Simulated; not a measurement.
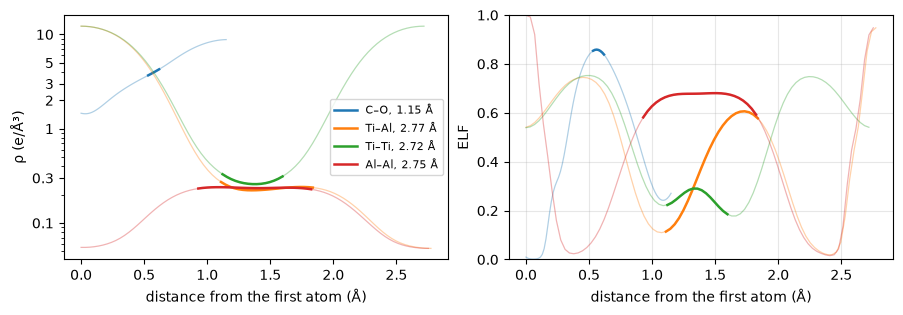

Figure 1: Ti$_{6}$Al$_{6}$CO (slab). Valence electron density and electron localisation function along straight lines between neighbouring atoms. Thin, pale parts lie inside the atomic spheres.

A point of a scan over the structure, not its minimum; not relaxed (largest force 1.6 eV/Å); computed without spin polarisation; PAW files of the earlier set (soft_1).

Theory: DFT PBE+D3(BJ), scalar-relativistic, plane waves, PAW.

In a PAW calculation such maps are meaningful between the atoms, not at the nuclei.

Input

```
crystal:
  lattice:
    - [5.5640821095, 0.0, 0.0]
    - [0.0, 4.8847198225, 0.0]
    - [0.0, 0.0, 23.7242850386]
  atoms:
    - { symbol: Ti, position: [0.0, 0.3243752816, 0.1686036057] }
    - { symbol: Ti, position: [0.5, 0.3243752816, 0.1686036057] }
    - { symbol: Al, position: [0.25, 0.8243752816, 0.1686036057] }
    - { symbol: Al, position: [0.75, 0.8243752816, 0.1686036057] }
    - { symbol: Ti, position: [0.0, 0.6397042922, 0.2654835152] }
    - { symbol: Ti, position: [0.5, 0.6397042922, 0.2654835152] }
    - { symbol: Al, position: [0.25, 0.1422936993, 0.2644467] }
    - { symbol: Al, position: [0.75, 0.1422936993, 0.2644467] }
    - { symbol: Ti, position: [0.0, 0.9635566543, 0.3586694966] }
    - { symbol: Ti, position: [0.5, 0.9635566543, 0.3586694966] }
    - { symbol: Al, position: [0.25, 0.4605914795, 0.3656289336] }
    - { symbol: Al, position: [0.75, 0.4605914795, 0.3656289336] }
    - { symbol: O, position: [0.375, 0.7105914795, 0.4920816379] }
    - { symbol: C, position: [0.375, 0.7105914795, 0.5405551745] }
basis:
  ecutwfc: 420
kpoints:
  mp_grid: { grid: [5, 6, 1] }
hamiltonian:
  xc: pbe
  pseudopotentials: { kind: paw, paw: { folder: soft_1 } }
  dispersion: d3bj
scf:
  occupations: { method: gaussian, width: 0.1 }
output:
  forces: true
  eigenvalues: true
  write_density: true
  write_potential: true
  elf: true
  volumetric_format: npy
efield:
  axis: 3
  dipole_correction: true
  ramp_width: 0.04
```

Launched as:

```sh
dft run input.yaml --threads 4 --pin off --max-ram 12288MiB --backend cpu --events-out ev --progress --plain --runs-dir out
```

**Compare the contacts.**

C–O (1.15 Å): the density is about 4 e/Å³ at the midpoint; the ELF peaks at about 0.85 between the atoms.
Ti–Al (2.77 Å): ρ is about 0.22 e/Å³ halfway; the ELF is about 0.35 at the midpoint.
Ti–Ti (2.72 Å): ρ at the midpoint is about 0.26 e/Å³; the ELF is about 0.30 at the midpoint (no shared electron pair shows on this line).
Al–Al (2.75 Å): ρ at the midpoint is about 0.23 e/Å³; the ELF peaks at about 0.70 between the atoms.

Cost: the PBE+D3(BJ) single point behind this (14 atoms in its input) needed 28 s on 4 threads of Arm Neoverse V2, with a peak memory of 1.5 GiB. The host was shared with other jobs. The program was a development build.
